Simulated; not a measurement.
# Charge states of I_C in SiC

I on a C site (I_C) in SiC (P6₃mc), in a supercell of 108 atoms. The total energies were computed with r²SCAN. Formation energies are given with chemical potentials of the pure elements. For C that is the C-rich limit. Other conditions shift all charge states alike, by an amount that depends on the compounds of I too. The solid line is the lowest formation energy, dotted lines continue each charge state, and the slope is the charge.

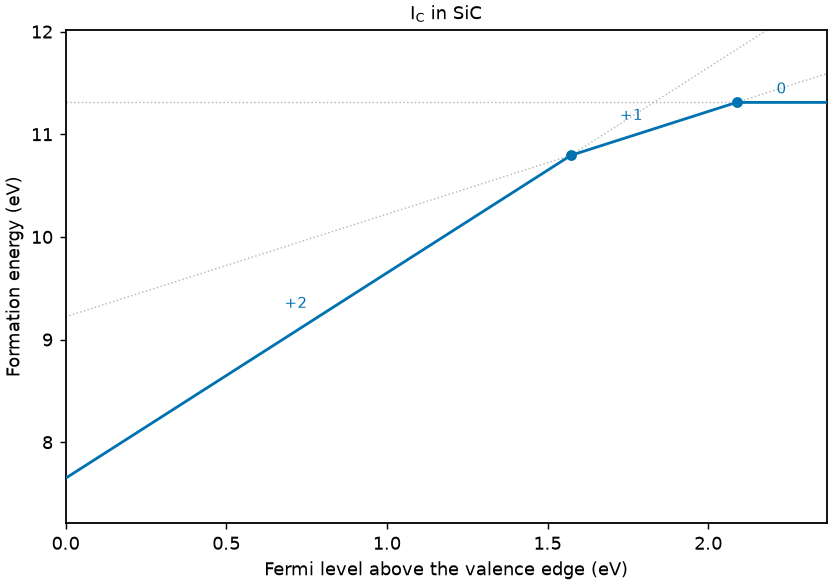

**Which charge state is the lowest with the Fermi level 1.4 eV above the valence edge, and what does the defect cost there?** +2, at 10.45 eV.

**Where is the level ε(+1/0)?** 2.09 eV above the valence edge, which is 0.28 eV below the conduction edge.

**Does it act as a donor or an acceptor when the Fermi level is in the middle of the gap?** As a donor: it is positively charged.

Charge states from +2 to −1 were run. In charge state −1 carriers would sit in a band of the host, so it is left out. Charged states carry corrections for the periodic images and the potential's zero, of up to 1.31 eV. The gap is 2.37 eV in r²SCAN, as a rule still less than the measured one. The chemical potential of I is that of the pure element; where a compound with the host's elements holds it more firmly, the true limit is lower, which raises all these energies alike and leaves the levels alone.

Measured cost of this study's runs, whether or not they are used above, all on 4 threads of Intel Xeon 6975P-C (Granite Rapids), shared host:

| run | level | formula | atoms | charge | k-mesh | cutoff | runs | wall time |
| --- | --- | --- | --- | --- | --- | --- | --- | --- |
| relaxation of atoms | r2SCAN | Si54C53I | 108 | -1 to +1 | 1×1×1 | 500 eV | 2 | 3.4 to 4.3 min each |
| relaxation of atoms | r2SCAN, spin-polarised | Si54C53I | 108 | -1 to +2 | 1×1×1 | 500 eV | 4 | 7 to 8 min each |
| relaxation of atoms and bands | r2SCAN | SiC | 12 | 0 | 3×3×1 | 500 eV | 1 | 27 s |
| SCF, from a saved state | r2SCAN | Si54C53I | 108 | -1 to +1 | 2×2×2 | 500 eV | 2 | 91 s to 1.7 min each |
| SCF, from a saved state | r2SCAN, spin-polarised | Si54C53I | 108 | 0 | 2×2×2 | 500 eV | 5 | 3.2 to 4.1 min each |
| SCF and fields at the nuclei, from a saved state | r2SCAN, spin-polarised | Si54C53I | 108 | -1 to +2 | 2×2×2 | 500 eV | 4 | 3.5 to 3.9 min each |
| SCF and bands | r2SCAN | SiC | 12 | 0 | 6×6×2 | 500 eV | 1 | 27 s |
| place-levels (post-processing) | r2SCAN | Si54C53I | 108 | 0 | – | – | 1 | 0.73 s |

Each time is that of one step. Some steps read the files of earlier runs, which need not all be listed here.
